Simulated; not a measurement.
# WS₂: electron bands, by element

Two layers of WS₂, with a = 3.095 Å in the plane. Computed with LDA and spin–orbit coupling (a plane-wave cutoff of 420 eV and 12 × 12 × 1 k-points). The size of the dots shows how much of each state lies on each element, as shares of the weight projected on atoms.

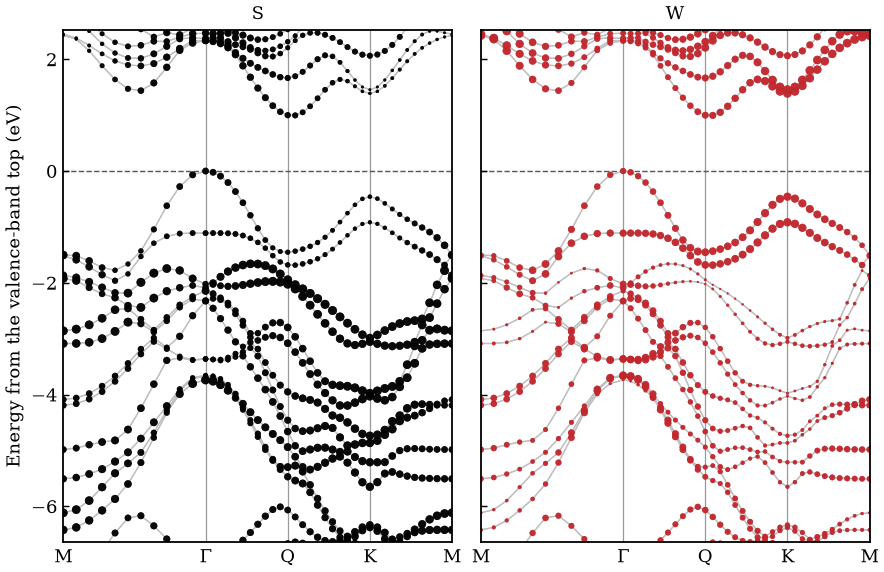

At the valence-band top, at Γ, 54 % of the weight lies on S and 46 % on W. At the conduction-band bottom, between Q and K (about 9 % of the way from Q), 57 % of the weight lies on W and 43 % on S. Along this path the valence-band top lies at Γ and the conduction-band bottom between Q and K (about 9 % of the way from Q). The gap between them is 1.00 eV and indirect; the smallest vertical gap is 1.85 eV, at K. LDA as a rule gives too small a gap, so the measured one is probably larger.

The run (SCF and bands, LDA+D3(BJ), spin-orbit, WS2, 6 atoms, k-mesh 12×12×1, cutoff 420 eV) took 1.8 min on 4 threads of Intel Xeon at 2.50GHz (Skylake/Cascade Lake), shared host.
